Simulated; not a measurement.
# How AgBr absorbs light

AgBr in the cubic space group Fm3̄m; a = 5.740 Å. The response was computed with PBE, from independent transitions between the bands, on a mesh of 10 × 10 × 10 k-points with the bands interpolated in between, with Gaussian lines of 0.17 eV full width. The curve follows from the dielectric function.

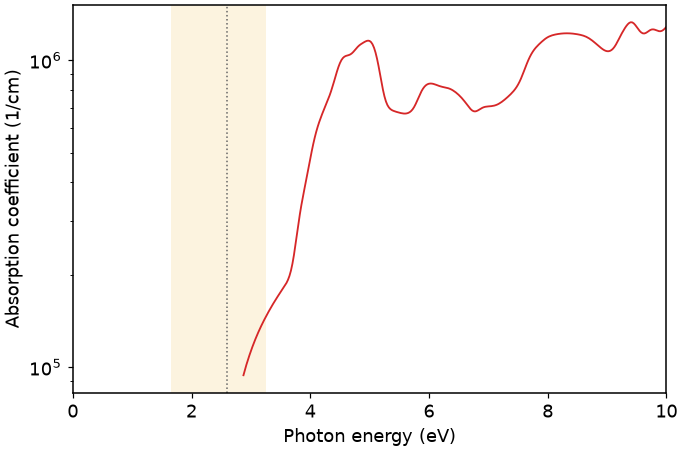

The dotted line marks the smallest vertical gap, 2.61 eV. The absorption curve is drawn from 2.9 eV on, since nearer the gap the width of the lines shapes it. At 4.0 eV the coefficient is 480000 per cm, so the intensity falls to 1/e within 20.9 nm. Visible light is shaded.

The attraction between electron and hole is left out; it would move strength to lower energies. Local fields are left out too. The smallest gap of all, 0.67 eV, is indirect; the weak absorption that sets in there needs phonons and is missing here. PBE as a rule gives too small gaps, so direct absorption probably starts at a higher energy in the real crystal.

The run (SCF, optical response and bands, PBE, AgBr, 2 atoms, k-mesh 7×7×7, cutoff 420 eV, dense mesh 10×10×10) took 8.1 s on 4 threads of Arm Neoverse V1, shared host.
